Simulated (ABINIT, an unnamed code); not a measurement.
# Excitons of SrAlSiH (P3m1): kernels and approximations, part 3 of 3

Aim: the absorption spectrum of SrAlSiH (P3m1) with electron-hole interaction, and what each part of the kernel does.

ABINIT 10.8.3 and the unnamed code; LDA and many-body steps on it, plane waves. Known limits of the many-body steps: not at the basis limit; no spin-orbit coupling; coarse k mesh; bindings not settled in the k mesh.

So far. Step 12 (Empty states on the mesh, 6×6×4 mesh, 25 bands): On this mesh the gap is 0.601 eV.

### 14. Negative scissors

Level of this step: Bethe-Salpeter equation on LDA with a scissors shift, plane waves, norm-conserving pseudopotentials (ABINIT).

File run.abi:

```
acell 3*1.0 Angstrom
rprim 
  4.229390707967 0.000000000008 0.000000000000
  -2.114695353990 3.662759795625 0.000000000000
  0.000000000000 0.000000000000 4.964784000000
ntypat 4
znucl 38 13 14 1
natom 4
typat 1 2 3 4
xred 
  0.000000000000 0.000000000000 0.000185000000
  0.666666666667 0.333333333333 0.460426000000
  0.333333333333 0.666666666667 0.554735000000
  0.666666666667 0.333333333333 0.107654000000
pp_dirpath "pseudos"
pseudos "Sr.upf, Al.upf, Si.upf, H.upf"
ecut 31
ngkpt 3 3 2
nshiftk 1
shiftk 0 0 0
kptopt 1
chksymbreak 0
istwfk *1
occopt 1
irdwfk 1
optdriver 99
bs_calctype 1
mbpt_sciss -3.0 eV
bs_loband 7
nband 14
bs_exchange_term 1
bs_coulomb_term 11
bs_coupling 0
bs_algorithm 1
bs_freq_mesh 0 2 0.05 eV
zcut 0.15 eV
ecuteps 4
ecutwfn 15.5
inclvkb 2
irdscr 1
indata_prefix "in"
outdata_prefix "out"
tmpdata_prefix "tmp"
```

On the command line:

```
> OMP_NUM_THREADS=1 mpirun -n 4 abinit run.abi > log
```

Numbers of over 12 decimals in the logs are rounded to 6 here.

Output:

```text
.Version 10.8.3 of ABINIT. v10.8.2 released Aug 2026.

 Symmetries : space group P3 m 1 (#156); Bravais hP (primitive hexag.)
================================================================================
 Values of the parameters that define the memory need of the present run
     intxc =       0    ionmov =       0      iscf =       7    lmnmax =       6
     lnmax =       6     mgfft =      36  mpssoang =       3    mqgrid =    3001
     natom =       4  nloc_mem =       1    nspden =       1   nspinor =       1
    nsppol =       1      nsym =       6    n1xccc =    2501    ntypat =       4
    occopt =       1   xclevel =       1
-    mband =          14        mffmem =           1         mkmem =           2
       mpw =        1542          nfft =       32400          nkpt =           6
================================================================================
  Rough estimation (10% accuracy) of disk space for files :
================================================================================

--------------------------------------------------------------------------------
------------- Echo of variables that govern the present computation ------------
--------------------------------------------------------------------------------
 -outvars: echo values of preprocessed input variables --------
            acell      1.8897261259E+00  1.8897261259E+00  1.8897261259E+00 Bohr

     bs_algorithm           1
     bs_freq_mesh      0.00000000E+00  7.34986444E-02  1.83746611E-03 Hartree
        bs_loband           7
      chksymbreak           0
             ecut      1.55000000E+01 Hartree
          ecuteps      4.00000000E+00 Hartree
          ecutwfn      1.55000000E+01 Hartree
-          fftalg         312
           irdscr           1
[...]
q = (  0.000000  1.101609  0.000000) [r.l.u.]
 q = (  0.000000  0.000000  1.493205) [r.l.u.]
 q = (  1.272028 -0.636014  0.000000) [r.l.u.]
 q = (  0.000000  1.101609  0.000000) [r.l.u.]
 q = (  0.000000  0.000000  1.493205) [r.l.u.]
 Number of electrons calculated from density =   17.9966; Expected =   18.0000
 average of density, n =  0.034674
 r_s =    1.9024
 omega_plasma =   17.9622 [eV]

. Writing resonant excitonic Hamiltonian on file out_BSR; file size=   0.00 [Gb].
 Direct diagonalization of the resonant excitonic Hamiltonian, Matrix size= 270
. Using LAPACK sequential version.
 Excitonic eigenvalues in eV up to n=   32
 -21.65159 -16.11230 -15.26239 -13.36004 -12.97859 -10.87840 -10.46151  -9.17956
  -8.47332  -7.79111  -7.22131  -6.75467  -6.42756  -6.14904  -5.97254  -5.42749
  -5.20665  -4.75125  -4.46511  -3.79380  -3.27695  -2.82012  -2.41355  -2.09582
  -1.93122  -1.36834  -1.11143  -1.02016  -0.88216  -0.70018  -0.54217  -0.33026

 First excitonic eigenvalue=  -21.65 [eV]
 Last  excitonic eigenvalue=   25.77 [eV]

 GW  direct gap       0.00  0.00 [eV]
 EXC direct gap       0.00  0.00 [eV]
 EXC binding energy  -0.00  0.00 [eV]

 Excitonic eigenvalues up to the GW energy gap [eV]

 Macroscopic dielectric function:
 omega [eV] <KS_RPA_nlf>  <GW_RPA_nlf>  <BSE>
   0.0000  24.5251   0.0000 -31.7956   0.0000  39.0852   0.0000
   0.0500  24.5360   0.0665 -28.5645  -5.9269  39.2655   0.9494
   0.1000  24.5686   0.1335 -23.6320  -6.2224  39.9975   2.0140
[...]
0.4000  25.2442   0.5715 -28.2974  -4.9477  42.1215  17.2238
   0.4500  25.4439   0.6557 -30.7980  -5.7104  42.2126  20.5871

 Writing KS-RPA macroscopic dielectric function without local fields to file: out_RPA_NLF_MDF
 Writing GW-RPA macroscopic dielectric function without local fields to file: out_GW_NLF_MDF
 Writing EXC Macroscopic dielectric function to file: out_EXC_MDF

--- !ERROR
message: |
    The integral of the imaginary of dielectric function is negative !!!

--- !ERROR
message: |
    The integral of the imaginary of dielectric function is negative !!!

--- from the log ---
The integral of the imaginary of dielectric function is negative !!!
```

The run stopped with an error.

The program's words: The integral of the imaginary of dielectric function is negative !!!

The fault put into this input: negative scissors.

### 15. The runs together

| run | mesh | transitions | broadening (eV) | direct gap (eV) | lowest state (eV) | binding (eV) | mesh cell's term (eV) | tallest peak (eV) | height |
| --- | --- | --- | --- | --- | --- | --- | --- | --- | --- |
| excitons | 3×3×2 | 648 | 0.15 | 2.260 | 2.120 | 0.140 | 0.172 | 2.40 | 93.3 |
| triplet (no exchange term) | 3×3×2 | 324 | 0.15 | 2.260 | 2.075 | 0.185 | 0.172 | - | - |
| beyond Tamm-Dancoff | 3×3×2 | 324 | 0.15 | 2.260 | 2.120 | 0.140 | 0.172 | 2.40 | 89.0 |
| model screening | 3×3×2 | 648 | 0.15 | 2.260 | - | - | 0.266 | 2.35 | 86.6 |
| denser, shifted k mesh (3×3×4) | 3×3×4 | 1152 | 0.15 | 1.854 | - | - | 0.211 | 2.90 | 29.9 |
| denser, shifted k mesh (6×6×4) | 6×6×4 | 5184 | 0.15 | 1.808 | - | - | 0.133 | 2.80 | 28.7 |

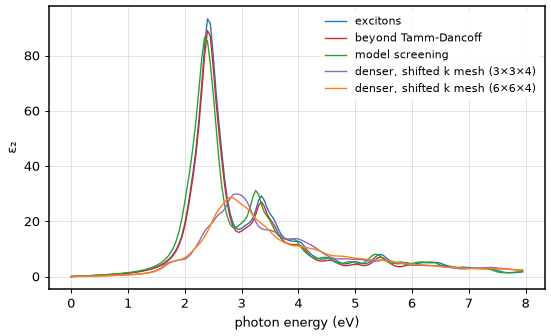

The spectra of the runs.

### 16. Summary of results

```json
{
 "excitons": "lowest state 2.120 eV (not settled in the k mesh)",
 "triplet (no exchange term)": "lowest state 2.075 eV (not settled in the k mesh)",
 "beyond Tamm-Dancoff": "lowest state 2.120 eV (not settled in the k mesh)",
 "model screening": "tallest peak 2.4 eV",
 "denser, shifted k mesh (3×3×4)": "tallest peak 2.9 eV",
 "denser, shifted k mesh (6×6×4)": "tallest peak 2.8 eV"
}
```

**Reading.** On the 3×3×2 mesh the lowest exciton lies at 2.120 eV, 0.140 eV below the direct gap; one cell of the mesh carries a screened Coulomb term of 0.17 eV by a cubic estimate, rough for this lattice, so this binding is not shown settled. Triplet (no exchange term), against «excitons (3×3×2)»: the lowest state moves by −0.045 eV (keys changed: bs_loband, nband, bs_exchange_term and bs_freq_mesh). Triplets are dark. Beyond Tamm-Dancoff, against «excitons (3×3×2)»: the lowest state stays within 0.01 eV (keys changed: bs_loband, nband, bs_coupling and bs_freq_mesh). Model screening, against «excitons (3×3×2)»: the tallest peak goes from 2.40 eV to 2.35 eV (keys changed: bs_coulomb_term, bs_algorithm, irdscr, mdf_epsinf, irdden, bs_haydock_niter and bs_haydock_tol). Denser, shifted k mesh (3×3×4), against «model screening (3×3×2)»: the tallest peak goes from 2.35 eV to 2.90 eV (keys changed: ngkpt, shiftk, kptopt, nband, ecuteps and the band window). Denser, shifted k mesh (6×6×4), against «denser, shifted k mesh (3×3×4)»: the tallest peak goes from 2.90 eV to 2.80 eV (keys changed: ngkpt, nband and the band window). For «beyond Tamm-Dancoff» the program prints the energy to 0.01 eV alone, so further digits and smaller shifts mean nothing. A rigid shift treats all transitions alike. In the G0W0 table the openings from the upper filled bands to the empty bands at the same k run from +0.45 to +0.79 eV (median +0.60), where the shift is +0.54 eV, so peaks stand off by such differences. Lines within a few meV of each other can be one level split by numerical noise, or distinct levels. Screening is static and electronic alone, and only transitions inside the band window count. The 3×3×2 mesh is coarse for this cell, which bears on the long-range parts of exchange and screening. The many-body steps are scalar-relativistic: spin-orbit coupling is not in them.

[Paths, hosts, dates, memory and timing lines, banners, echoed tables and standing remarks are left out of the program output.]

[Logs are printed without paths, hosts, clocks, repeated set-up lines and the standing remarks that a program may print on its own settings, such as how far it seeks lower states.]

[Runs of the session that timed out or met a known fault of the program may be left out.]

[Hosts, paths, dates, database ids (printed as entryN), source tags and the programs' standing remarks are cut or masked in the printed files.]

[G0W0 gaps are taken among the corrected bands and points alone; a level outside them can change the order at an edge.]

[Where the unnamed code stands beside ABINIT at settings called matched, ABINIT's density can come from a denser mesh and the files from another edition; pairs whose starting gaps differed by over 0.03 eV were left out, so agreement reads better than it is.]
